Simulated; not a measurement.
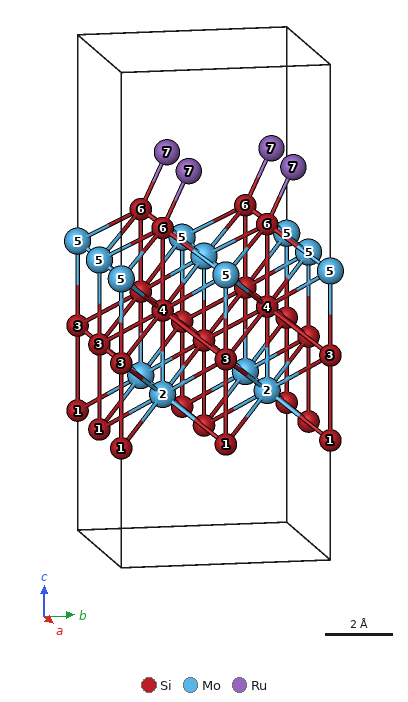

Fig. 1: The structure (ball-and-stick view of the 2 × 2 repeat of the cell, with the vacuum cut short, seen slightly off an axis; atoms are numbered from 1 in the order of the input). Near neighbours in the crystal (not all of them lie inside the picture): Si has 4 Mo at 2.60 Å and 1 Si at 2.58 Å; Mo has 9 Si at 2.55 to 2.61 Å; Si has 5 Mo at 2.55 to 2.61 Å and 5 Si at 2.50 to 2.58 Å; Si has 4 Mo at 2.55 Å, 1 Ru at 1.88 Å and 1 Si at 2.50 Å; Ru has 1 Si at 1.88 Å.

**Single-point calculation, with input and output: Mo₂RuSi₄ (part 1 of 2)**

The run: single-point calculation of Mo₂RuSi₄ (slab, 7 atoms in the cell). Method and program: DFT PBEsol, scalar-relativistic, plane waves, PAW, spin-polarised.

The structure derives from an entry of the Crystallography Open Database. It belongs to a series of runs on one base structure; here: Ru lifted by -0.30 A from its best place. Figures and captions count atoms from 1; the log counts them from 0 in places.

## Input file
```yaml
crystal:
  lattice:
    - [3.190070171, 0.0, 0.0]
    - [0.0, 3.190070171, 0.0]
    - [0.0, 0.0, 25.4908154053]
  atoms:
    - { symbol: Si, position: [0.0, 0.0, 0.3334534367] }
    - { symbol: Mo, position: [0.5, 0.5, 0.3840623199] }
    - { symbol: Si, position: [0.0, 0.0, 0.4346712031] }
    - { symbol: Si, position: [0.5, 0.5, 0.4840219205] }
    - { symbol: Mo, position: [0.0, 0.0, 0.5352171665] }
    - { symbol: Si, position: [0.5, 0.5, 0.5820857083] }
    - { symbol: Ru, position: [0.5, 0.75, 0.6488268532], spin: 4.0 }
basis:
  ecutwfc: 420
kpoints:
  mp_grid: { grid: [9, 9, 1] }
hamiltonian:
  xc: pbesol
scf:
  occupations: { method: gaussian, width: 0.1 }
output:
  forces: true
  stress: true
  eigenvalues: true
  populations: true
  write_density: true
  write_potential: true
  elf: true
  volumetric_format: npy
magnetization:
  spin_polarized: true
efield:
  axis: 3
  dipole_correction: true
  ramp_width: 0.04
```

Launched with:
```bash
dft run input.yaml --threads 1 --pin off --max-ram 2560MiB --backend cpu --events-out ev --progress --plain --runs-dir out
```

## What the program printed
```
Engine: dft, x86_64-unknown-linux-gnu
Pseudopotentials: kind: paw
Pseudopotential: Si, paw, valence charge 4, recommended cutoff 420 eV (normal), Si.paw
Pseudopotential: Mo, paw, valence charge 14, recommended cutoff 420 eV (normal), Mo.paw
Pseudopotential: Ru, paw, valence charge 16, recommended cutoff 420 eV (normal), Ru.paw
Functional definition: PBEsol
  exchange = pbesol_x
  correlation = pbesol_c
Crystal: 7 atoms, lattice volume = 259.408 Å³
Basis set: ecut = 420 eV, 5093 PW (Γ), exchange–correlation on 48×48×360 points (8 copies of the dense FFT grid, shifted against one another)
Bands: 39, of which v1, the nominal top of the filled ones, is band 30 counted from 1 (29 counted from 0)
Symmetry: 2 space group operations
k-points: 25 of 81 (time reversal used)
Non-local potential: Si, projectors of the file, l = 0: 2, l = 1: 2, l = 2: 2
Non-local potential: Mo, projectors of the file, l = 0: 3, l = 1: 2, l = 2: 2, l = 3: 1
Non-local potential: Ru, projectors of the file, l = 0: 3, l = 1: 2, l = 2: 2, l = 3: 1
PAW form: soft (Blöchl's): semilocal exchange-correlation on the pseudo side does not see the compensation charge
PAW frozen core: Si, regenerated for the run's functional, and the local potential with it (the file was generated under x = pbe(κ = 0.804, μ = 0.2195149727645171), c = pbe(β = 0.06672455060314922))
PAW frozen core: Mo, regenerated for the run's functional, and the local potential with it (the file was generated under x = pbe(κ = 0.804, μ = 0.2195149727645171), c = pbe(β = 0.06672455060314922))
PAW frozen core: Ru, regenerated for the run's functional, and the local potential with it (the file was generated under x = pbe(κ = 0.804, μ = 0.2195149727645171), c = pbe(β = 0.06672455060314922))
PAW one-centre angular grid: Si, 110 points (default); XC on 64 Gauss nodes
PAW one-centre angular grid: Mo, 590 points (default); XC on 64 Gauss nodes
PAW one-centre angular grid: Ru, 590 points (default); XC on 64 Gauss nodes
Initial density: superposition of atomic densities (neutral atoms: chi_scale 0, normalization atom)
Starting moments: Σ|m| = 4 μB on 1 of 7 sites
Initial wavefunctions: pseudopotential atomic-orbital guess
Functional: x = pbesol(κ = 0.804, μ = 0.12345679012345678), c = pbesol(β = 0.046)
SCF iter   1: F=—  HF=-18098.509681 eV  |F-HF|=—  |Δ(HF+E_count)|=         —  Δρ=4.09e-2 (↑4.09e-2 ↓3.05e-2)  dr2=2.77e1  dr2_m=1.29e0  M=1.363 μB ∫|m|=1.566 μB  β_m=0.46  ethr=3.10e-3  p=0.000 e·Å  D=2.86e-6 V/Å  ΔV_dip=-0.00 eV  dr2_dipole=5.25e-1  V_vac-E_F(+/−)=6.68/6.68 eV  ⟨swp⟩=11.5  Hψ=12160  notcnv=0
Mixer restart at iter 1: flushing history
efield: sawtooth ramp at fractional position 0.9711 (placed from the atoms, in the widest stretch of the axis that holds none; the zero of the levels goes with the place), width 0.0400; the density the first Hamiltonian is built on has a dipole p = 0.000 e·Å; the dipole correction subtracts the counter field D = 2.86e-6 V/Å, which shifts the + side's vacuum level by -0.00 eV against the − side's; the planar-averaged density in the ramp window peaks in size at 2.3e-6 e/Å³
preconditioner: auto → LDOS  [metal: Δε(μ)=0.023 eV  Ē_g=6.757 eV  σ=0.100 eV  W_gap=0.13  n_scr=44 (ndim 8)  ℏωp=13.8 eV  f_vac=0.534  D(μ)=3.43/eV (n_scr^D=12)]
spin=Collinear: LDOS preconditioning applied to the charge; magnetization (m = ρ↑ − ρ↓) channel mixes plain (no charge-response kernel on spin).
SCF iter   2: F=—  HF=-18095.407432 eV  |F-HF|=—  |Δ(HF+E_count)|=    3.10e0  Δρ=2.42e-2 (↑2.42e-2 ↓1.76e-2)  dr2=7.55e0  dr2_m=5.61e-1  M=1.106 μB ∫|m|=1.276 μB  β_m=0.45  ethr=3.10e-3  p=0.002 e·Å  D=1.73e-3 V/Å  ΔV_dip=-0.04 eV  dr2_dipole=1.55e-1  V_vac-E_F(+/−)=5.87/5.92 eV  ⟨swp⟩=3.8  Hψ=5005  notcnv=0  defer=130
density mixer auto → msr1: a metal under ldos (density of states about μ 1.34 of a free-electron gas's, 44 screened modes)
SCF iter   3: F=—  HF=-18094.423198 eV  |F-HF|=—  |Δ(HF+E_count)|=   9.84e-1  Δρ=8.18e-3 (↑8.18e-3 ↓5.98e-3)  dr2=4.50e-1  dr2_m=8.01e-2  M=0.733 μB ∫|m|=0.887 μB  β_m=0.50  ethr=3.10e-3  p=0.005 e·Å  D=3.51e-3 V/Å  ΔV_dip=-0.09 eV  dr2_dipole=3.09e-2  V_vac-E_F(+/−)=4.78/4.87 eV  ⟨swp⟩=3.1  Hψ=3471  notcnv=0  defer=129
SCF iter   4: F=—  HF=-18094.374535 eV  |F-HF|=—  |Δ(HF+E_count)|=   4.87e-2  Δρ=2.97e-3 (↑2.97e-3 ↓2.63e-3)  dr2=4.59e-2  dr2_m=1.42e-2  M=0.589 μB ∫|m|=0.740 μB  β_m=0.56  ethr=7.51e-4  p=0.005 e·Å  D=3.18e-3 V/Å  ΔV_dip=-0.08 eV  dr2_dipole=1.17e-2  V_vac-E_F(+/−)=4.52/4.60 eV  ⟨swp⟩=2.9  Hψ=3261  notcnv=0  defer=138
SCF iter   5: F=—  HF=-18094.368752 eV  |F-HF|=—  |Δ(HF+E_count)|=   5.78e-3  Δρ=1.36e-3 (↑1.36e-3 ↓1.30e-3)  dr2=6.98e-3  dr2_m=3.51e-3  M=0.571 μB ∫|m|=0.718 μB  β_m=0.75  ethr=7.66e-5  p=0.005 e·Å  D=3.41e-3 V/Å  ΔV_dip=-0.09 eV  dr2_dipole=2.35e-3  V_vac-E_F(+/−)=4.50/4.59 eV  ⟨swp⟩=2.2  Hψ=2824  notcnv=0  defer=133
SCF iter   6: F=—  HF=-18094.369921 eV  |F-HF|=—  |Δ(HF+E_count)|=   1.17e-3  Δρ=6.52e-4 (↑6.52e-4 ↓6.08e-4)  dr2=8.11e-4  dr2_m=7.97e-4  M=0.542 μB ∫|m|=0.685 μB  β_m=0.83  ethr=1.16e-5  p=0.005 e·Å  D=3.33e-3 V/Å  ΔV_dip=-0.08 eV  dr2_dipole=1.24e-4  V_vac-E_F(+/−)=4.47/4.55 eV  ⟨swp⟩=2.0  Hψ=2947  notcnv=0  defer=133
SCF iter   7: F=—  HF=-18094.370204 eV  |F-HF|=—  |Δ(HF+E_count)|=   2.83e-4  Δρ=2.49e-4 (↑2.00e-4 ↓2.49e-4)  dr2=6.15e-5  dr2_m=1.13e-4  M=0.524 μB ∫|m|=0.664 μB  β_m=0.91  ethr=1.35e-6  p=0.004 e·Å  D=3.02e-3 V/Å  ΔV_dip=-0.08 eV  dr2_dipole=1.14e-5  V_vac-E_F(+/−)=4.46/4.54 eV  ⟨swp⟩=2.3  Hψ=3437  notcnv=0  defer=133
SCF iter   8: F=—  HF=-18094.370258 eV  |F-HF|=—  |Δ(HF+E_count)|=   5.34e-5  Δρ=7.23e-5 (↑7.23e-5 ↓6.76e-5)  dr2=8.53e-5  dr2_m=6.18e-6  M=0.512 μB ∫|m|=0.650 μB  β_m=0.81  ethr=1.03e-7  p=0.004 e·Å  D=3.00e-3 V/Å  ΔV_dip=-0.08 eV  dr2_dipole=2.95e-5  V_vac-E_F(+/−)=4.46/4.54 eV  ⟨swp⟩=3.0  Hψ=4123  notcnv=0  defer=133
SCF iter   9: F=—  HF=-18094.370250 eV  |F-HF|=—  |Δ(HF+E_count)|=   7.25e-6  Δρ=2.80e-5 (↑2.46e-5 ↓2.80e-5)  dr2=1.66e-5  dr2_m=1.01e-6  M=0.509 μB ∫|m|=0.647 μB  β_m=0.89  ethr=1.03e-7  p=0.004 e·Å  D=2.94e-3 V/Å  ΔV_dip=-0.07 eV  dr2_dipole=5.51e-6  V_vac-E_F(+/−)=4.46/4.54 eV  ⟨swp⟩=2.3  Hψ=2941  notcnv=0  defer=133
SCF iter  10: F=—  HF=-18094.370252 eV  |F-HF|=—  |Δ(HF+E_count)|=   1.31e-6  Δρ=1.60e-5 (↑1.60e-5 ↓1.36e-5)  dr2=4.32e-6  dr2_m=1.75e-7  M=0.508 μB ∫|m|=0.646 μB  β_m=0.75  ethr=2.77e-8  p=0.004 e·Å  D=2.91e-3 V/Å  ΔV_dip=-0.07 eV  dr2_dipole=7.43e-8  V_vac-E_F(+/−)=4.46/4.54 eV  ⟨swp⟩=2.5  Hψ=3192  notcnv=0  defer=133
SCF iter  11: F=—  HF=-18094.370251 eV  |F-HF|=—  |Δ(HF+E_count)|=   5.76e-7  Δρ=6.42e-6 (↑6.42e-6 ↓4.15e-6)  dr2=3.48e-7  dr2_m=4.99e-8  M=0.508 μB ∫|m|=0.646 μB  β_m=0.75  ethr=7.20e-9  p=0.004 e·Å  D=2.93e-3 V/Å  ΔV_dip=-0.07 eV  dr2_dipole=9.88e-8  V_vac-E_F(+/−)=4.46/4.54 eV  ⟨swp⟩=2.4  Hψ=3230  notcnv=0  defer=133
SCF iter  12: F=—  HF=-18094.370251 eV  |F-HF|=—  |Δ(HF+E_count)|=   5.91e-8  Δρ=4.11e-6 (↑4.11e-6 ↓3.61e-6)  dr2=2.98e-8  dr2_m=3.39e-8  M=0.508 μB ∫|m|=0.645 μB  β_m=0.88  ethr=5.79e-10  p=0.004 e·Å  D=2.92e-3 V/Å  ΔV_dip=-0.07 eV  dr2_dipole=1.26e-8  V_vac-E_F(+/−)=4.46/4.54 eV  ⟨swp⟩=2.4  Hψ=3173  notcnv=0  defer=133
SCF iter  13: F=—  HF=-18094.370251 eV  |F-HF|=—  |Δ(HF+E_count)|=   2.97e-8  Δρ=2.11e-6 (↑1.69e-6 ↓2.11e-6)  dr2=5.29e-8  dr2_m=5.96e-9  M=0.508 μB ∫|m|=0.645 μB  β_m=0.79  ethr=4.97e-11  p=0.004 e·Å  D=2.93e-3 V/Å  ΔV_dip=-0.07 eV  dr2_dipole=9.01e-10  V_vac-E_F(+/−)=4.46/4.54 eV  ⟨swp⟩=2.5  Hψ=3605  notcnv=0  defer=133
SCF iter  14: F=—  HF=-18094.370251 eV  |F-HF|=—  |Δ(HF+E_count)|=   2.65e-9  Δρ=5.76e-7 (↑4.81e-7 ↓5.76e-7)  dr2=4.05e-9  dr2_m=4.04e-10  M=0.508 μB ∫|m|=0.645 μB  β_m=0.79  ethr=4.97e-11  p=0.004 e·Å  D=2.93e-3 V/Å  ΔV_dip=-0.07 eV  dr2_dipole=7.40e-10  V_vac-E_F(+/−)=4.46/4.54 eV  ⟨swp⟩=2.6  Hψ=3767  notcnv=0  defer=133
SCF iter  15: F=-18094.370251 eV  HF=-18094.370251 eV  |F-HF|=4.47e-10  |Δ(HF+E_count)|=   2.22e-9  Δρ=2.07e-7 (↑2.07e-7 ↓1.91e-7)  dr2=3.02e-10  dr2_m=3.18e-11  M=0.508 μB ∫|m|=0.645 μB  ethr=6.74e-12  p=0.004 e·Å  D=2.93e-3 V/Å  ΔV_dip=-0.07 eV  dr2_dipole=7.63e-12  V_vac-E_F(+/−)=4.46/4.54 eV  ⟨swp⟩=20.9  Hψ=17127  notcnv=0
SCF 1 converged in 15 iterations: F = -18094.370251 eV  dr2 = 3.02e-10
  greatest PAW one-centre occupation: 1.001 electrons in one spin orbital (limit 2), on the Ru atom at site 6 (counted from 0), in its partial waves of l = 0
```

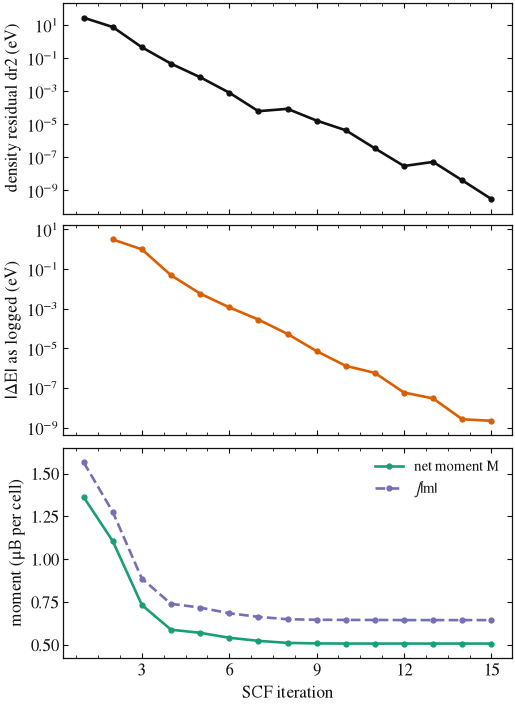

Fig. 2: Convergence of the self-consistent field: density residual dr2, size of the energy change and magnetic moment against the SCF iteration. The residual falls almost steadily, with no more than small rises. The net moment goes from 1.4 to 0.5 μB per cell.

```
WARN: The output density's exchange-correlation potential varies sharply where the density is thin. Do not read a vacuum level from v_tot or v_xc, or from such a field of the output density. On a cell that repeats whose density bears no net charge and no dipole along the vacuum's axis use v_es (v_loc + v_h of the components); under efield.dipole_correction with no amplitude use v_es + v_field, which holds any external_charges[].barrier, or the levels of the report's work_function block, which leave it out; under a non-zero efield.amplitude the vacuum is tilted and has no level; on a cell that repeats and bears such a dipole with no correction it is tilted too, and efield.dipole_correction with no amplitude gives each side of its ramp a level where efield: is served; in a cell that repeats whose density bears a net charge (total_charge, or a fill off its count) it is curved and has none; of a slab under crystal.periodic whose density bears no net charge use v_es, which has a level on each side, short of where the two are joined; of another it falls or rises all the way out and has none; of a slab beside external_charges read slab_vacuum_level instead, which it has where they leave it neutral. The grid or the basis barely resolves most such structure, and the values can differ between equally converged runs; as a rule a tighter scf.convergence.dr2_threshold does not remove it. Where the density itself ripples (under the LDA too) a higher basis.ecutwfc lessens it. The files hold the spikes' plane waves up to the density's cutoff. Files: v_tot_of_output_density and the like, and their columns of v_z.tsv (output.write_potential); v_xc_of_output_density and the like, and their columns of v_comp_z.tsv (output.write_potential_components). Measured: with its Gaussian average of σ = 0.25 Å subtracted twice, the exchange-correlation potential is over 0.1 eV at 27 of the grid points where the equally averaged density (valence and model cores) is under 1e-3 e/Å³, and 0.211 eV at the most among them, at an averaged density of 2.6e-9 e/Å³. The input density's (outcome.potential() and, of a run that writes arrays, v_tot and v_xc) is over 0.1 eV, so measured, at 2 points of its own thin density, 0.135 eV at the most. See output.write_potential in the manual, Limitations
SCF converged after 15 iterations
Magnetization: 0.5080 μB (30.2540 up, 29.7460 down)
Absolute magnetization: 0.6445 μB (∫|ρ↑−ρ↓|, with the PAW one-centre terms)
Spin contamination: 0.0730 ħ² per cell (⟨S²⟩ above its minimum at these occupations)
```

Timing: the PBEsol single point behind this (7 atoms in its input) needed 2 min (wall time) on one thread of Intel Xeon Platinum 8259CL (Skylake/Cascade Lake), with a peak memory of 0.77 GiB. The host was shared with other jobs. The program was a development build.
